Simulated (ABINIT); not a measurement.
# AlP (F-43m): making up for missing bands

Can a closure trick stand in for empty bands in GW on AlP (F-43m)?

Program: ABINIT 10.8.3. Level of theory: PBE and many-body steps on it, plane waves. Results are calculated unless marked as measured.

**1. Starting point**

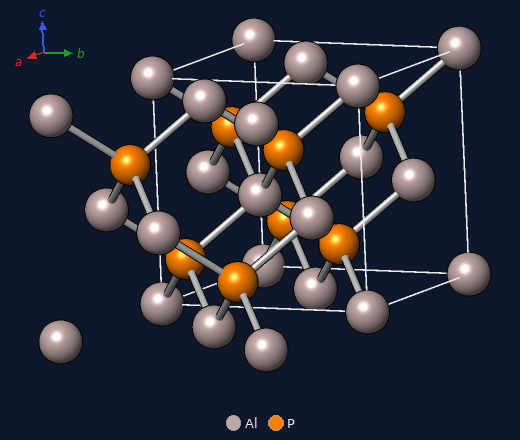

The starting structure, seen slightly off an axis (aluminium light grey, phosphorus orange). 2×1×1 cells are drawn. This picture shows the conventional cell, with its axes. Bonds to atoms that aren't drawn are left out. Some periodic images of atoms are drawn too.

The cell and positions are those that the Materials Project relaxed with its own functionals (PBE, PBE+U or r2SCAN), kept fixed.

**2. Empty states on the mesh, 4×4×4 mesh, 182 bands**

This step: ABINIT 10.8.3; DFT, PBE, plane waves, norm-conserving pseudopotentials.

The sums over transitions need many empty states on a uniform mesh; this step solves for them.

File run.abi:

```
acell 3*1.0 Angstrom
rprim 
  -0.000000000000 2.736483713000 2.736483713000
  2.736483713000 -0.000000000000 2.736483713000
  2.736483713000 2.736483713000 -0.000000000000
ntypat 2
znucl 13 15
natom 2
typat 1 2
xred 
  0.000000000000 0.000000000000 0.000000000000
  0.750000000000 0.750000000000 0.750000000000
pp_dirpath "pseudos"
pseudos "Al.upf, P.upf"
ecut 18
ngkpt 4 4 4
nshiftk 1
shiftk 0 0 0
kptopt 1
chksymbreak 0
irdden 1
istwfk *1
nband 182
prtvol 0
optdriver 6
gwr_task "HDIAGO"
paral_kgb 0
occopt 1
indata_prefix "in"
outdata_prefix "out"
tmpdata_prefix "tmp"
```

The run is started by

```bash
> OMP_NUM_THREADS=1 mpirun -n 8 abinit run.abi > log
```

Output:

```text
.Version 10.8.3 of ABINIT. v10.8.2 released Aug 2026.

 Symmetries : space group F-4 3 m (#216); Bravais cF (face-center cubic)
[... echo of the input left out ...]
== DATASET  1 ==================================================================
-   mpi_nproc: 8, omp_nthreads: 1 (-1 if OMP is not activated)

--- !DatasetInfo
iteration_state: {dtset: 1, }
dimensions: {natom: 2, nkpt: 8, mband: 182, nsppol: 1, nspinor: 1, nspden: 1, mpw: 1036, }
cutoff_energies: {ecut:  18.0, pawecutdg:  -1.0, }
[...]
Indirect band gap semiconductor
 Fundamental gap:     1.587 (eV)
   VBM:     3.774 (eV) at k: [ 0.0000E+00,  0.0000E+00,  0.0000E+00]
   CBM:     5.362 (eV) at k: [ 5.0000E-01,  5.0000E-01,  0.0000E+00]
 Direct gap:         3.223 (eV) at k: [ 0.0000E+00,  0.0000E+00,  0.0000E+00]

== END DATASET(S) ==============================================================
================================================================================

 -outvars: echo values of variables after computation  --------
           etotal      0.0000000000E+00
            nband         182
             nkpt           8
          spgroup         216
 [... the other variables as echoed above ...]

 Calculation completed.
```

Elapsed: 4.9 s, on 8 MPI ranks of Arm Neoverse N1, shared host; peak memory 0.53 GiB.

Numbers from this step:

* gap: 1.587 eV
* k of the valence top: 0, 0, 0
* k of the conduction bottom: 0.5, 0.5, 0
* least direct gap: 3.223 eV
* k points computed: 8
* lowest point of the top converged band, above the valence top: 137.8456 eV

On this mesh the gap is 1.587 eV.

The density comes from a self-consistent run that is not shown.

**3. Screening, 4×4×4 mesh, 174 bands, screening to 228.6 eV**

The RPA dielectric matrix is built and inverted for each q.

This step: RPA screening on PBE, plane waves, norm-conserving pseudopotentials.

run.abi: that of step 2 with these lines changed.

```diff
@@ -20,10 +20,11 @@
 chksymbreak 0
-irdden 1
 istwfk *1
-nband 182
-prtvol 0
-optdriver 6
-gwr_task "HDIAGO"
-paral_kgb 0
 occopt 1
+irdwfk 1
+optdriver 3
+nband 174
+ecuteps 8.4
+inclvkb 2
+awtr 1
+symchi 1
 indata_prefix "in"
```

Output:

```text
.Version 10.8.3 of ABINIT. v10.8.2 released Aug 2026.

 Symmetries : space group F-4 3 m (#216); Bravais cF (face-center cubic)
[... echo of the input left out ...]
== DATASET  1 ==================================================================
-   mpi_nproc: 8, omp_nthreads: 1 (-1 if OMP is not activated)

--- !DatasetInfo
iteration_state: {dtset: 1, }
dimensions: {natom: 2, nkpt: 8, mband: 174, nsppol: 1, nspinor: 1, nspden: 1, mpw: 1036, }
cutoff_energies: {ecut:  18.0, pawecutdg:  -1.0, }
electrons: {nelect:   8.00000000E+00, charge:   0.00000000E+00, occopt:   1.00000000E+00, tsmear:   1.00000000E-02, }

 SCREENING: Calculation of the susceptibility and dielectric matrices

 Based on a program developped by R.W. Godby, V. Olevano, G. Onida, and L. Reining.
 Incorporated in ABINIT by V. Olevano, G.-M. Rignanese, and M. Torrent.
.Using double precision arithmetic ; gwpc =  8

[... cell and pseudopotentials left out ...]
--------------------------------------------------------------------------------

 ==== K-mesh for the wavefunctions ====
 Number of points in the irreducible wedge :     8
[... list of points left out ...]
 Together with 24 symmetry operations and time-reversal symmetry
 yields    64 points in the full Brillouin Zone.

 ==== Q-mesh for the screening function ====
 Number of points in the irreducible wedge :     8
[... list of points left out ...]
 Together with 24 symmetry operations and time-reversal symmetry
 yields    64 points in the full Brillouin Zone.

 setmesh: FFT mesh size selected  =    24x   24x   24
          total number of points  =        13824

 vcoul_init : cutoff-mode = AUXILIARY_FUNCTION
 q-points for optical limit:   1
     1)      0.000010    0.000020    0.000030

- screening: taking advantage of time-reversal symmetry
- Maximum band index for partially occupied states nbvw = 4
- Remaining bands to be divided among processors   nbcw = 170
- Number of bands treated by each node ~21

 Number of electrons calculated from density =    8.0000; Expected =    8.0000
 average of density, n =  0.028926
 r_s =    2.0209
 omega_plasma =   16.4058 [eV]

 calculating chi0 at frequencies [eV] :
  1    0.000000E+00    0.000000E+00
  2    0.000000E+00    1.640582E+01

--------------------------------------------------------------------------------
  q-point number  1        q = ( 0.000000, 0.000000, 0.000000) [r.l.u.]
--------------------------------------------------------------------------------
[... chi0 elements left out ...]
 For q-point:  0.000010 0.000020 0.000030
  dielectric constant =  10.7344
  dielectric constant without local fields =  12.2238

  Average fulfillment of the sum rule on Im[epsilon] for q-point    1 :     92.48  [%]
[... wings left out ...]
  q-point number  2        q = ( 0.250000, 0.000000, 0.000000) [r.l.u.]
--------------------------------------------------------------------------------
[... chi0 elements left out ...]
  Average fulfillment of the sum rule on Im[epsilon] for q-point    2 :     93.74  [%]

 [... 6 further q-points ...]
```

It took 18 s on 8 MPI ranks; peak memory 0.92 GiB.

This step gave:

| Property | Result |
| --- | --- |
| ε∞ with local fields, on this mesh, along the program's q direction | 10.73 |
| the same without local fields | 12.22 |
| plasma frequency | 16.41 eV |
| plane waves in the screening matrix | 331 |

Local fields lower ε∞ by 12 %. On a Γ-centred mesh this coarse the value itself is usually too large, while a short band sum pulls it down.

**4. 174 bands**

The self-energy is evaluated for the states that the input lists, and the levels follow from it, in one-shot runs by the linearised quasiparticle equation.

This step: G0W0 on PBE, plane waves, norm-conserving pseudopotentials.

run.abi: that of step 3 with these lines changed.

```diff
@@ -23,8 +23,17 @@
 irdwfk 1
-optdriver 3
+optdriver 4
 nband 174
+gwcalctyp 0
+ecutsigx 18
+symsigma 1
+nkptgw 2
+kptgw 
+  0.0000000000 0.0000000000 0.0000000000
+  0.5000000000 0.5000000000 0.0000000000
+bdgw 
+  2 8
+  3 6
 ecuteps 8.4
-inclvkb 2
-awtr 1
-symchi 1
+irdscr 1
+ppmodel 1
 indata_prefix "in"
```

Output:

```text
.Version 10.8.3 of ABINIT. v10.8.2 released Aug 2026.

 Symmetries : space group F-4 3 m (#216); Bravais cF (face-center cubic)
[... echo of the input left out ...]
== DATASET  1 ==================================================================
-   mpi_nproc: 8, omp_nthreads: 1 (-1 if OMP is not activated)

--- !DatasetInfo
iteration_state: {dtset: 1, }
dimensions: {natom: 2, nkpt: 8, mband: 174, nsppol: 1, nspinor: 1, nspden: 1, mpw: 1036, }
cutoff_energies: {ecut:  18.0, pawecutdg:  -1.0, }
electrons: {nelect:   8.00000000E+00, charge:   0.00000000E+00, occopt:   1.00000000E+00, tsmear:   1.00000000E-02, }

 SIGMA: Calculation of the GW corrections

 Based on a program developped by R.W. Godby, V. Olevano, G. Onida, and L. Reining.
 Incorporated in ABINIT by V. Olevano, G.-M. Rignanese, and M. Torrent.
.Using double precision arithmetic ; gwpc =  8

[... cell and pseudopotentials left out ...]
--------------------------------------------------------------------------------

 ==== K-mesh for the wavefunctions ====
 Number of points in the irreducible wedge :     8
[... list of points left out ...]
 Together with 24 symmetry operations and time-reversal symmetry
 yields    64 points in the full Brillouin Zone.

 ==== Q-mesh for screening function ====
 Number of points in the irreducible wedge :     8
[... list of points left out ...]
 Together with 24 symmetry operations and time-reversal symmetry
 yields    64 points in the full Brillouin Zone.

 vcoul_init : cutoff-mode = AUXILIARY_FUNCTION
 q-points for optical limit:   1
     1)      0.000010    0.000020    0.000030
 setmesh: FFT mesh size selected  =    27x   27x   27
          total number of points  =        19683

 Number of electrons calculated from density =    8.0000; Expected =    8.0000
 average of density, n =  0.028926
 r_s =    2.0209
 omega_plasma =   16.4058 [eV]

 === KS Band Gaps ===
  >>>> For spin  1
   Minimum direct gap =   3.2230 [eV], located at k-point      :   0.0000  0.0000  0.0000
   Fundamental gap    =   1.5875 [eV], Top of valence bands at :   0.0000  0.0000  0.0000
                                       Bottom of conduction at :   0.5000  0.5000  0.0000
 SIGMA fundamental parameters:
 PLASMON POLE MODEL  1
 number of plane-waves for SigmaX                  965
 number of plane-waves for SigmaC and W            331
 number of plane-waves for wavefunctions           965
 number of bands                                   174
 number of independent spin polarizations            1
 number of spinorial components                      1
 number of k-points in IBZ                           8
 number of q-points in IBZ                           8
 number of symmetry operations                      24
 number of k-points in BZ                           64
 number of q-points in BZ                           64
 number of frequencies for dSigma/dE                 9
 frequency step for dSigma/dE [eV]                0.25
 number of omega for Sigma on real axis              0
 max omega for Sigma on real axis  [eV]           0.00
 zcut for avoiding poles [eV]                     0.10

 EPSILON^-1 parameters (SCR file):
 dimension of the eps^-1 matrix on file            331
 dimension of the eps^-1 matrix used               331
 number of plane-waves for wavefunctions           965
 number of bands                                   174
 number of q-points in IBZ                           8
 number of frequencies                               2
 number of real frequencies                          1
 number of imag frequencies                          1

 matrix elements of self-energy operator (all in [eV])

 Perturbative Calculation

--- !SelfEnergy_ee
iteration_state: {dtset: 1, }
kpoint     : [   0.000,    0.000,    0.000, ]
spin       : 1
KS_gap     :    3.223
QP_gap     :    4.122
Delta_QP_KS:    0.899
data: !SigmaeeData |
     Band     E0 <VxcDFT>   SigX SigC(E0)      Z dSigC/dE  Sig(E)    E-E0       E
        2   3.774 -11.888 -14.159   1.270   0.765  -0.308 -12.654  -0.765   3.009
        3   3.774 -11.888 -14.159   1.270   0.765  -0.308 -12.654  -0.765   3.009
        4   3.774 -11.888 -14.159   1.270   0.765  -0.308 -12.654  -0.765   3.009
        5   6.997 -10.045  -5.478  -4.395   0.778  -0.285  -9.911   0.134   7.131
        6   8.322  -9.511  -4.889  -4.363   0.777  -0.288  -9.310   0.201   8.523
        7   8.322  -9.511  -4.889  -4.363   0.777  -0.288  -9.310   0.201   8.523
        8   8.322  -9.511  -4.889  -4.363   0.777  -0.288  -9.310   0.201   8.523

--- !SelfEnergy_ee
iteration_state: {dtset: 1, }
kpoint     : [   0.500,    0.500,    0.000, ]
spin       : 1
KS_gap     :    3.678
QP_gap     :    4.567
Delta_QP_KS:    0.889
data: !SigmaeeData |
     Band     E0 <VxcDFT>   SigX SigC(E0)      Z dSigC/dE  Sig(E)    E-E0       E
        3   1.684 -10.947 -14.037   1.951   0.755  -0.325 -11.806  -0.859   0.824
        4   1.684 -10.947 -14.037   1.951   0.755  -0.325 -11.806  -0.859   0.824
        5   5.362  -8.245  -4.458  -3.750   0.794  -0.259  -8.215   0.030   5.391
        6   6.246  -8.972  -4.931  -3.846   0.790  -0.266  -8.818   0.154   6.401

== END DATASET(S) ==============================================================
================================================================================

 -outvars: echo values of variables after computation  --------
           etotal      0.0000000000E+00
            nband         174
             nkpt           8
          spgroup         216
 [... the other variables as echoed above ...]

 Calculation completed.
```

The job ended after 24 s (8 MPI ranks; peak memory 1.3 GiB).

Numbers from this step:

```
G0W0 gap on the points computed              : 2.382 eV
starting gap on the mesh                     : 1.587 eV
k of the valence top                         : 0, 0, 0
k of the conduction bottom                   : 0.5, 0.5, 0
Z at the valence top                         : 0.765
Z at the conduction bottom                   : 0.794
least direct G0W0 gap on the computed points : 4.122 eV
```

The gap on the mesh goes from 1.59 eV to 2.38 eV, a correction of +0.79 eV.

**5. Screening, 4×4×4 mesh, 19 bands, screening to 228.6 eV**

This step: RPA screening on PBE, plane waves, norm-conserving pseudopotentials.

run.abi: that of step 4 with these lines changed.

```diff
@@ -23,17 +23,8 @@
 irdwfk 1
-optdriver 4
-nband 174
-gwcalctyp 0
-ecutsigx 18
-symsigma 1
-nkptgw 2
-kptgw 
-  0.0000000000 0.0000000000 0.0000000000
-  0.5000000000 0.5000000000 0.0000000000
-bdgw 
-  2 8
-  3 6
+optdriver 3
+nband 19
 ecuteps 8.4
-irdscr 1
-ppmodel 1
+inclvkb 2
+awtr 1
+symchi 1
 indata_prefix "in"
```

Output:

```text
.Version 10.8.3 of ABINIT. v10.8.2 released Aug 2026.

 Symmetries : space group F-4 3 m (#216); Bravais cF (face-center cubic)
[... echo of the input left out ...]
== DATASET  1 ==================================================================
-   mpi_nproc: 8, omp_nthreads: 1 (-1 if OMP is not activated)

--- !DatasetInfo
iteration_state: {dtset: 1, }
dimensions: {natom: 2, nkpt: 8, mband: 19, nsppol: 1, nspinor: 1, nspden: 1, mpw: 1036, }
cutoff_energies: {ecut:  18.0, pawecutdg:  -1.0, }
electrons: {nelect:   8.00000000E+00, charge:   0.00000000E+00, occopt:   1.00000000E+00, tsmear:   1.00000000E-02, }

 SCREENING: Calculation of the susceptibility and dielectric matrices

 Based on a program developped by R.W. Godby, V. Olevano, G. Onida, and L. Reining.
 Incorporated in ABINIT by V. Olevano, G.-M. Rignanese, and M. Torrent.
.Using double precision arithmetic ; gwpc =  8

[... cell and pseudopotentials left out ...]
--------------------------------------------------------------------------------

 ==== K-mesh for the wavefunctions ====
 Number of points in the irreducible wedge :     8
[... list of points left out ...]
 Together with 24 symmetry operations and time-reversal symmetry
 yields    64 points in the full Brillouin Zone.

 ==== Q-mesh for the screening function ====
 Number of points in the irreducible wedge :     8
[... list of points left out ...]
 Together with 24 symmetry operations and time-reversal symmetry
 yields    64 points in the full Brillouin Zone.

 setmesh: FFT mesh size selected  =    24x   24x   24
          total number of points  =        13824

 vcoul_init : cutoff-mode = AUXILIARY_FUNCTION
 q-points for optical limit:   1
     1)      0.000010    0.000020    0.000030

- screening: taking advantage of time-reversal symmetry
- Maximum band index for partially occupied states nbvw = 4
- Remaining bands to be divided among processors   nbcw = 15
- Number of bands treated by each node ~1

 Number of electrons calculated from density =    8.0000; Expected =    8.0000
 average of density, n =  0.028926
 r_s =    2.0209
 omega_plasma =   16.4058 [eV]

 calculating chi0 at frequencies [eV] :
  1    0.000000E+00    0.000000E+00
  2    0.000000E+00    1.640582E+01

--------------------------------------------------------------------------------
  q-point number  1        q = ( 0.000000, 0.000000, 0.000000) [r.l.u.]
--------------------------------------------------------------------------------
[... chi0 elements left out ...]
 For q-point:  0.000010 0.000020 0.000030
  dielectric constant =  10.6842
  dielectric constant without local fields =  12.2170

  Average fulfillment of the sum rule on Im[epsilon] for q-point    1 :     41.74  [%]
[... wings left out ...]
  q-point number  2        q = ( 0.250000, 0.000000, 0.000000) [r.l.u.]
--------------------------------------------------------------------------------
[... chi0 elements left out ...]
  Average fulfillment of the sum rule on Im[epsilon] for q-point    2 :     74.69  [%]

 [... 6 further q-points ...]
```

Wall time 4.7 s (8 MPI ranks); peak memory 0.6 GiB.

This step gave:

| Item | Value |
| --- | --- |
| ε∞ with local fields, on this mesh, along the program's q direction | 10.68 |
| the same without local fields | 12.22 |
| plasma frequency | 16.41 eV |
| plane waves in the screening matrix | 331 |

(Part 1 of 2 ends here.)

[Paths, hosts, dates, memory and timing lines, banners, echoed tables and standing remarks are left out of the program output.]

[Logs are printed without paths, hosts, clocks, repeated set-up lines and the standing remarks that a program may print on its own settings, such as how far it seeks lower states.]

[Runs of the session that timed out or met a known fault of the program may be left out.]

[Hosts, paths, dates, database ids (printed as entryN), source tags and the programs' standing remarks are cut or masked in the printed files.]

[G0W0 gaps are taken among the corrected bands and points alone; a level outside them can change the order at an edge.]

[Where the unnamed code stands beside ABINIT at settings called matched, ABINIT's density can come from a denser mesh and the files from another edition; pairs whose starting gaps differed by over 0.03 eV were left out, so agreement reads better than it is.]
